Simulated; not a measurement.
# Where P_O puts its levels in the gap of Al2O3 (R-3c)

Aim: at which Fermi levels does P_O in Al2O3 (R-3c) change its charge? The model is a cell of 80 host atoms with 1 O taken out and 1 P put in.

Method: place-levels on PBEsol runs: charge-transition levels and formation energies with image-charge correction and potential alignment at the atomic sites; PAW set soft_1.

The experiments to compare with:

“Multi-petahertz electron interference in Cr:Al2O3 solid-state material” (2018, pmc:5906618) quotes from earlier work for Al2O3, alpha (corundum) (high-purity reference sample): band gap (optical band gap of host from absorption) 8.7 eV [literature value quoted for a high-purity sample; optical absorption edge, temperature …].

**1. Set-up**

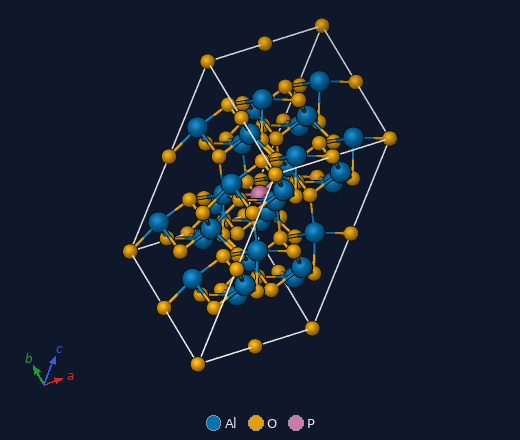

Start, viewed from a free direction; aluminium blue, oxygen orange, phosphorus pink. Bonds to atoms that aren't drawn are left out. Some periodic images of atoms are drawn too.

The cell holds 80 atoms: 32 Al, 47 O and 1 P. Cell: a = 10.278 Å, b = 10.278 Å, c = 10.278 Å, α = 55.3°, β = 55.3°, γ = 55.3°. It derives from Al2O3 (space group R-3c). Nearest the centre at fractional (0.625, 0.278, 0.472): P49 at 0.00 Å, Al2 at 1.86 Å, Al41 at 1.86 Å, Al53 at 1.97 Å, Al54 at 1.97 Å, O16 at 2.53 Å, O80 at 2.53 Å, O58 at 2.62 Å.

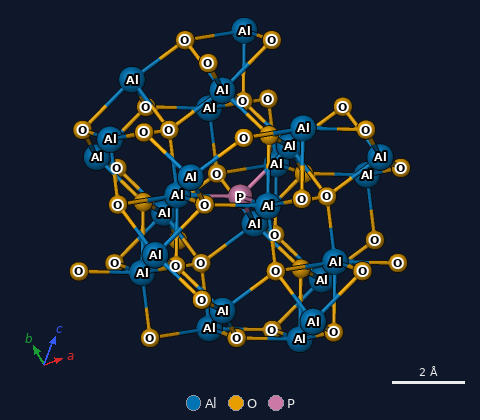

The atoms within 5 Å of the centre.

Screening for the image-charge correction: ε∞ = (3.29, 3.29, 3.26), ε0 = (9.66, 9.66, 11.75), from a response run on this crystal (DFPT, PBEsol) at that run's own cell.

The cell's shortest repeat is 9.5 Å.

**2. What was run first**

Levels follow from differences of total energies between charge states, each relaxed by itself.

Each atom starts 0.05 Å or so off its site in a random direction: a symmetric start keeps its symmetry, and would miss off-centre moves and Jahn–Teller distortions. Forces are taken at one point at (¼, ¼, ¼). The cell holds 1 electron more than the neutral one, with a uniform background that keeps it neutral on the whole.

The sampling was tested on the host first: at the k-points planned (1x1x1 shifted 0.25 0.25 0.25) its energy lies 0.004 eV an atom from the dense-mesh value, under the bound of 0.02 eV set for this test; that bounds the host's error, not the defect's.

One state's input; the others differ in charge, spin, start and seed, and in occupations where the table says so.

qm1.relax/input.yaml

```yaml
crystal:
  lattice:
    - [4.77330533, 2.75586912, 8.67524507]
    - [-4.77330533, 2.75586912, 8.67524507]
    - [0.0, -5.51173823, 8.67524507]
  atoms:
    - { symbol: Al, position: [0.3239766, 0.3239766, 0.3239766] }
    - { symbol: Al, position: [0.4260234, 0.4260234, 0.4260234] }
[... 8 atom lines left out ...]
    - { symbol: Al, position: [0.3239766, 0.3239766, 0.8239766] }
[... 4 atom lines left out ...]
    - { symbol: O, position: [0.47208415, 0.125, 0.77791585] }
[... 1 atom line left out ...]
    - { symbol: O, position: [0.375, 0.22208415, 0.52791585] }
[... 1 atom line left out ...]
    - { symbol: O, position: [0.27791585, 0.47208415, 0.625] }
[... 5 atom lines left out ...]
    - { symbol: O, position: [0.47208415, 0.625, 0.27791585] }
[... 14 atom lines left out ...]
    - { symbol: Al, position: [0.8239766, 0.3239766, 0.3239766] }
[... 3 atom lines left out ...]
    - { symbol: O, position: [0.72208415, 0.02791585, 0.375] }
    - { symbol: O, position: [0.97208415, 0.125, 0.27791585] }
    - { symbol: O, position: [0.52791585, 0.375, 0.22208415] }
[... 1 atom line left out ...]
    - { symbol: P, position: [0.625, 0.27791585, 0.47208415] }
    - { symbol: O, position: [0.77791585, 0.47208415, 0.125] }
[... 2 atom lines left out ...]
    - { symbol: Al, position: [0.5739766, 0.0739766, 0.5739766] }
    - { symbol: Al, position: [0.6760234, 0.1760234, 0.6760234] }
[... 2 atom lines left out ...]
    - { symbol: O, position: [0.52791585, 0.375, 0.72208415] }
    - { symbol: O, position: [0.875, 0.22208415, 0.52791585] }
[... 3 atom lines left out ...]
    - { symbol: Al, position: [0.9260234, 0.9260234, 0.4260234] }
[... 2 atom lines left out ...]
    - { symbol: O, position: [0.72208415, 0.52791585, 0.375] }
[... 7 atom lines left out ...]
    - { symbol: Al, position: [0.5739766, 0.5739766, 0.5739766] }
[... 6 atom lines left out ...]
    - { symbol: O, position: [0.77791585, 0.97208415, 0.625] }
  host:
    repeats: [2, 2, 2]
    atoms:
      - { symbol: Al, position: [0.6479532, 0.6479532, 0.6479532] }
      - { symbol: Al, position: [0.8520468, 0.8520468, 0.8520468] }
      # ... 8 more atoms of the perfect host
total_charge: -1
basis:
  ecutwfc: 420
  xc_grid: 2
hamiltonian:
  xc: pbesol
  pseudopotentials: { kind: paw, paw: { folder: soft_1 }, xc_functional: pbe }
kpoints:
  mp_grid: { grid: [1, 1, 1], shift: [0.25, 0.25, 0.25] }
scf:
  occupations: { method: fixed }
  max_iter: 100
output:
  forces: true
  charged_corrections:
    epsilon: [3.29, 3.29, 3.26]
    static_epsilon: [9.66, 9.66, 11.75]
    defect_position: [0.625, 0.277916, 0.472084]
relax:
  f_tol: 0.02
  max_steps: 80
  random_displacement: { amplitude: 0.05, seed: 4403 }
checkpoint:
  write: "../qm1.relax.run"
  compress: false
  write_wavefunctions: true
  write_every: 100000
```

The run is started by

```sh
> dft run input.yaml --threads 4 --pin off --max-ram 7536MiB --backend cpu --events-out ev --progress --plain --runs-dir out
```

The relaxed structure is kept and the sampling changed to a 2×2×2 shifted mesh.

The run of this state that the levels use, under PBEsol:

qm1.point/input.yaml

```yaml
crystal:
  checkpoint: "../qm1.relax.run"
  host: checkpoint
total_charge: -1
basis:
  ecutwfc: 420
  xc_grid: 2
hamiltonian:
  xc: pbesol
  pseudopotentials: { kind: paw, paw: { folder: soft_1 }, xc_functional: pbe }
kpoints:
  mp_grid: { grid: [2, 2, 2], shift: [0.5, 0.5, 0.5] }
scf:
  occupations: { method: fermi_dirac, width: 0.01 }
  max_iter: 100
output:
  forces: true
  eigenvalues: true
  charged_corrections:
    epsilon: [3.29, 3.29, 3.26]
    static_epsilon: [9.66, 9.66, 11.75]
    defect_position: [0.625, 0.277916, 0.472084]
  eigenstates: { localisation: true }
  populations: true
  band_densities: [{ bands: [v1, v1] }, { bands: [c1, c1] }]
  write_density: true
  write_potential: true
  volumetric_format: npy
  elf: true
checkpoint:
  read: "../qm1.relax.run"
  write: "../qm1.point.run"
  compress: false
  write_wavefunctions: false
  write_every: 100000
```

Relaxations under PBEsol at one point at (¼, ¼, ¼); times on 4 threads of Arm Neoverse N1, shared host:

```csv
charge,moment (μB),occupations,outcome,steps,largest displacement against the far atoms (Å),time
−1,0,fixed,converged,7,0.30,97 s
0,1,fixed,converged,6,0.34,3 min
+1,0,fixed,converged,13,0.60,3.1 min
+1,2,fixed,converged,7,0.38,3.5 min
```

Single points under PBEsol at a 2×2×2 shifted mesh; times on 4 threads of Arm Neoverse N1, shared host:

```csv
charge,moment (μB),occupations,outcome,time
−1,0,fermi-dirac,converged,1.8 min
0,1,fermi-dirac,converged,3.9 min
+1,0,fermi-dirac,converged,1.9 min
+1,2,fermi-dirac,converged,4.1 min
```

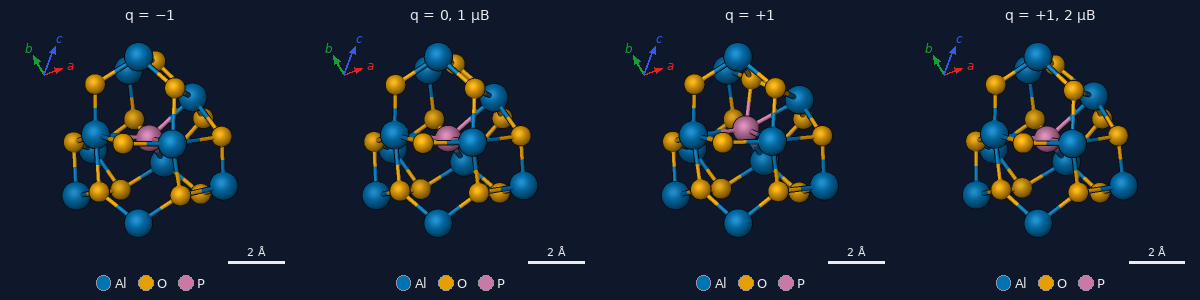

The structures near the centre after relaxation with PBEsol, by charge.

Distances (Å) from P49 to the nearest atoms after relaxation with PBEsol:

```csv
charge,moment (μB),1.,2.,3.,4.,5.,6.
−1,0,Al 2.09,Al 2.09,Al 2.17,Al 2.17,O 2.75,O 2.75
0,1,Al 2.11,Al 2.11,Al 2.23,Al 2.24,O 2.73,O 2.73
+1,0,O 1.85,Al 2.12,Al 2.17,Al 2.20,Al 2.35,O 2.62
+1,2,Al 2.13,Al 2.13,Al 2.32,Al 2.33,O 2.65,O 2.65
```

**3. Levels against the band edges, PBEsol**

A charged cell interacts with its images and the background, and its potential has another zero than the host's. place-levels removes the first by a point-charge model, screened by the static dielectric constant since the ions have relaxed around the charge, and the second by comparing potentials at atoms far from the defect.

The host is a run of the defect-free crystal in the same cutoffs, grids and k-points, so that basis and sampling errors cancel in part in the differences. The host is run in a cell of 10 atoms on a matching mesh. Its band edges are searched through the zone by a band path, so the gap is smaller than, or equal to, that on the mesh. Chemical potentials are energies per atom of O (O2 molecule) and P (black phosphorus), run with the same functional and cutoff.

levels.point.yaml

```yaml
host:
  run: host.point.run
states: [qm1.point.run, q0_M1.point.run, qp1.point.run, qp1_M2.point.run]
geometry_from:
  qm1.point.run: qm1.relax.run
  q0_M1.point.run: q0_M1.relax.run
  qp1.point.run: qp1.relax.run
  qp1_M2.point.run: qp1_M2.relax.run
  host.point.run: host.relax.run
chemical_potentials:
  O:
    energy: -558.291301
    dataset: <sha256 of the dataset>
  P:
    energy: -740.035429
    dataset: "<sha256 of the dataset>"
epsilon: [3.29, 3.29, 3.26]
static_epsilon: [9.66, 9.66, 11.75]
vertical:
  - { from: qm1.point.run, to: qm1.point_neutral.run }
  - { from: qp1.point.run, to: qp1.point_neutral.run }
  - { from: qp1_M2.point.run, to: qp1_M2.point_neutral.run }
```

The run is started by

```sh
> dft place-levels levels.point.yaml -- --threads 4 --pin off --max-ram 7536MiB
```

Numbers of over 12 decimals in the logs are rounded to 6 here.

What it wrote:

```text
[... repeated set-up lines and file paths are left out, and long positions are rounded to six places ...]
(+1/0) 2.622 eV above the valence edge, 3.416 eV under the conduction edge
(0/-1) 3.280 eV above the valence edge, 2.758 eV under the conduction edge
formation energy of charge +1: +8.044 eV with the Fermi level at the valence edge
formation energy of charge 0: +10.666 eV with the Fermi level at the valence edge
formation energy of charge -1: +13.946 eV with the Fermi level at the valence edge
vertical -1 to 0: no energy, since no alignment is typed
  the change from vertical[0].from (qm1.point.run) to vertical[0].to (qm1.point_neutral.run): by its potential at epsilon [3.29, 3.29, 3.26] it stands at 0.625 0.285 0.465, with an rms radius of about 1.5 Å (0.8 0.9 0.9 Å across the planes of the cell's [...]
vertical +1 to 0: no energy, since no alignment is typed
  the change from vertical[1].from (qp1.point.run) to vertical[1].to (qp1.point_neutral.run): by its potential at epsilon [3.29, 3.29, 3.26] it stands at 0.594 0.323 0.516, with an rms radius of about 1.9 Å (0.9 0.9 1.4 Å across the planes of the cell's [...]
vertical +1 to 0: no energy, since no alignment is typed
  the change from vertical[2].from (qp1_M2.point.run) to vertical[2].to (qp1_M2.point_neutral.run): by its potential at epsilon [3.29, 3.29, 3.26] it stands at 0.626 0.296 0.454, with an rms radius of about 2.1 Å (0.8 1.3 1.3 Å across the planes of the cell's [...]
  edges by pbesol, gap 6.038 eV; the host is sampled to repeats of 19.09 Å
  the defect's cells are sampled to repeats of 19.09 Å, like sampling
  charge +1: -44012.3688 eV with its correction of +0.321 eV, at epsilon [9.66, 9.66, 11.75], aligned at sites: +0.0918 eV, mean over 29 atomic sites at or beyond 4.77 Å from the defect at [0.6250, 0.2779, 0.4721], with +0.000000 for the charge's moments and [...]
  charge 0: +0.000 eV for its dipole among its images, +0.000 omitted
  charge -1: -43991.4562 eV with its correction of +0.080 eV, at epsilon [9.66, 9.66, 11.75], aligned at sites: +0.1487 eV, mean over 29 atomic sites at or beyond 4.77 Å from the defect at [0.6250, 0.2779, 0.4721], with +0.000000 for the charge's moments and [...]
  charge +1: states[3] (qp1_M2.point.run) stands 0.655 eV higher, with a moment of 2.00 μB against 0.00
  of states[2] (qp1.point.run): it parts from the run at its places by a charge that spreads by about 1.4 Å along one vector (1.4 Å or more is wide), by its potential at epsilon [3.29, 3.29, 3.26], taken for that of held ions (one typed too small widens it), [...]
  of states[0] (qm1.point.run): its displacements don't fall off away from the defect: farther atoms stand 0.019 Å off the host's places. [...]
  of states[3] (qp1_M2.point.run): its displacements don't fall off away from the defect: farther atoms stand 0.018 Å off the host's places. [...]
  of vertical[0].from (qm1.point.run): its displacements don't fall off away from the defect: farther atoms stand 0.019 Å off the host's places. [...]
  of vertical[0].to (qm1.point_neutral.run): its displacements don't fall off away from the defect: farther atoms stand 0.019 Å off the host's places. [...]
  of vertical[1].from (qp1.point.run): its displacements don't fall off away from the defect: farther atoms stand 0.035 Å off the host's places. [...]
  of vertical[1].to (qp1.point_neutral.run): its displacements don't fall off away from the defect: farther atoms stand 0.035 Å off the host's places. [...]
  of vertical[2].from (qp1_M2.point.run): its displacements don't fall off away from the defect: farther atoms stand 0.018 Å off the host's places. [...]
  of vertical[2].to (qp1_M2.point_neutral.run): its displacements don't fall off away from the defect: farther atoms stand 0.018 Å off the host's places. [...]
```

Wall time 0.7 s (4 threads of Arm Neoverse N1, shared host).

Levels between the charges placed, in eV above the valence top:

```csv
,gap (eV),(+1/0),(0/−1)
PBEsol,6.04,2.62,3.28
```

Corrections by state:

```csv
charge,moment (μB),image terms and alignment (eV),band filling (eV),ε used,"over the lowest of its charge, as the program ranks them, band filling apart (eV)"
+1,0.0,0.321,-,"principal values (9.66, 9.66, 11.75)",0.000
0,1.0,0.000,-,-,0.000
−1,0.0,0.080,-,"principal values (9.66, 9.66, 11.75)",0.000
+1,2.0,0.365,-,"principal values (9.66, 9.66, 11.75)",0.655
```

The charged structures listed were also run neutral, and place-levels reads from each pair, by the potential or the spins, how wide the charge is by which they differ; that can be the carrier of either run.

```csv
charge,rms radius (Å),spread where it is widest against the cell (Å),wide from (Å),reading
+1,1.9,1.43,1.36,wide
−1,1.5,0.92,1.36,narrow
```

The neutral runs of these pairs need not share the spin of the lowest neutral state, and very wide values only mean spread over the cell.

From the program's caveats on the states, each cut to its opening words:

- charge +1: it parts from the run at its places by a charge that spreads by about 1.4 Å along one vector (1.4 Å or more is wide), by its potential at epsilon [3.29, 3.29, [...]
- charge +1: its alignment with the host at atomic sites is doubtful: the mean over the far sites moves by +0.0573 eV from their farther parts to their nearer, more than [...]
- charge +1: its displacements don't fall off away from the defect: farther atoms stand 0.035 Å off the host's places
- charge −1: its displacements don't fall off away from the defect: farther atoms stand 0.019 Å off the host's places
- charge +1 (2 μB): its displacements don't fall off away from the defect: farther atoms stand 0.018 Å off the host's places

Chemical potentials of the elements' reference phases, run alike. Formation energies (elemental references), with the Fermi level at the valence top and at the conduction bottom (gap 6.04 eV):

```csv
charge,at valence top (eV),at conduction bottom (eV),correction included (eV)
+1,8.04,14.08,0.32
0,10.67,10.67,0.00
−1,13.95,7.91,0.08
```

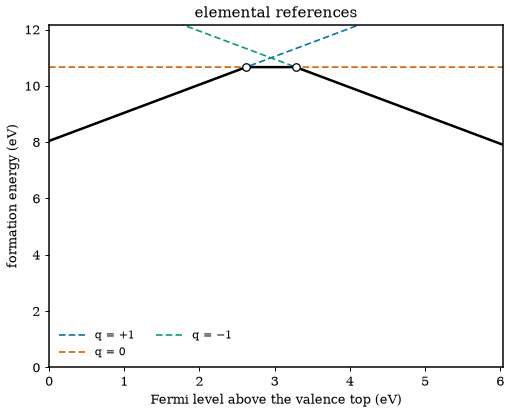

Formation energy against Fermi level; the thick line follows the lowest charge state and circles mark the transition levels.

Charge transition levels, in eV, zero at the valence-band top of the host:

```csv
,conduction bottom,valence top
P_O,6.04,0.00
```

```csv
,level,energy (eV)
P_O,(+1/0),2.62
P_O,(0/−1),3.28
```

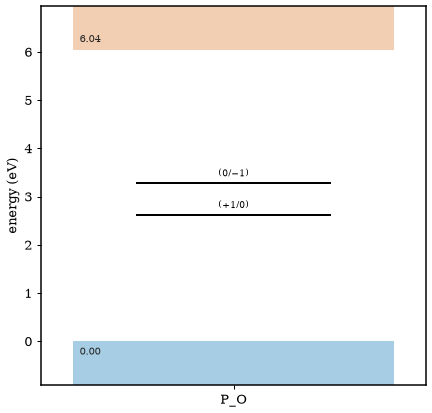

Charge transition levels. Shaded: valence and conduction bands.

**4. Effect of the sampling**

The relaxations' own energies give the levels at their sampling, for comparison.

levels.relax_mesh.yaml

```yaml
host:
  run: host.relax.run
states: [qm1.relax.run, q0_M1.relax.run, qp1.relax.run, qp1_M2.relax.run]
chemical_potentials:
  O:
    energy: -558.291301
    dataset: <sha256 of the dataset>
  P:
    energy: -740.035429
    dataset: "<sha256 of the dataset>"
```

The run is started by

```sh
> dft place-levels levels.relax_mesh.yaml -- --threads 4 --pin off --max-ram 7536MiB
```

What it wrote:

```text
(+1/0) 2.639 eV above the valence edge, 3.397 eV under the conduction edge
(0/-1) 3.290 eV above the valence edge, 2.746 eV under the conduction edge
formation energy of charge +1: +8.034 eV with the Fermi level at the valence edge
formation energy of charge 0: +10.673 eV with the Fermi level at the valence edge
formation energy of charge -1: +13.964 eV with the Fermi level at the valence edge
  edges by pbesol, gap 6.036 eV; the host is sampled to repeats of 9.55 Å
[... the lines on each state left out ...]
```

It took 0.21 s on 4 threads.

Levels between neighbouring charges, in eV above the valence top:

```csv
,gap (eV),(+1/0),(0/−1)
"one point at (¼, ¼, ¼)",6.04,2.64,3.29
a 2×2×2 shifted mesh,6.04,2.62,3.28
```

Going from one point at (¼, ¼, ¼) to a 2×2×2 shifted mesh moves the levels that carry no band-filling term by up to 0.02 eV and formation energies against the elements by up to 0.02 eV.

**5. Outcome**

```
gap of the host                                                             : 6.04 eV (PBEsol)
level (plus 1/0)                                                            : 2.62 eV above the valence top
level (0/minus 1)                                                           : 3.28 eV above the valence top
lowest of the charges placed, just above the valence top (0.02 eV)          : +1
lowest of the charges placed, just below the conduction bottom (0.02 eV)    : −1
lowest formation energy at mid-gap of the charges run, elemental references : 10.67 eV
```

**Reading.** Of the charges placed (−1, 0 and +1), the lowest changes at 2.62 eV (+1/0) and 3.28 eV (0/−1) above the valence top, in a gap of 6.04 eV. Charges above +1 and below −1 were not placed, so these runs say nothing of levels that involve them. States placed: +1 at 0 μB and 2 μB; 0 at 1 μB; −1 at 0 μB. Other spin states or structures, where not listed, weren't placed. P is taken at its element; compounds, which aren't counted here, bound the chemical potentials and would shift these formation energies. Going from one point at (¼, ¼, ¼) to a 2×2×2 shifted mesh moves the levels that carry no band-filling term by up to 0.02 eV and formation energies against the elements by up to 0.02 eV. The program doubts the alignment of potentials for at least one state, a sign that the cell is small. Limits: PBEsol makes the gap too small and tends to spread out bound carriers; where a gas molecule sets a chemical potential or the host's formation energy, its binding is uncorrected.

Computed beside measured:

| quantity | measured | PBEsol |
| --- | --- | --- |
| band gap (least gap of the host; the measured gap is an optical one, which needn't be the least gap) (eV) | 8.7 | 6.04 (-2.66 eV) |

Measured values from pmc:5906618 (2018).

Verdict: The band gap is off by -2.66 eV: a clear miss. Local and semilocal functionals usually give gaps below the measured ones. An optical gap can lie under the band gap by the exciton's binding. Zero-point and thermal motion shift the measured gap.

[Logs are printed without paths, hosts, clocks, repeated set-up lines and the standing remarks that a program may print on its own settings, such as how far it seeks lower states.]

[Hosts, paths, dates, database ids (printed as entryN), source tags and the programs' standing remarks are cut or masked in the printed files.]

[Where a table of states has a column of steps, it counts the stored structures, which are thinned; the runs took as many ionic steps or more.]

[A defect's name tells the site on which it was built; relaxed atoms can leave that site.]

[For some hosts the program warned that the k-mesh of the response run may be too coarse for force constants and the static dielectric constant; such warnings are not shown here.]
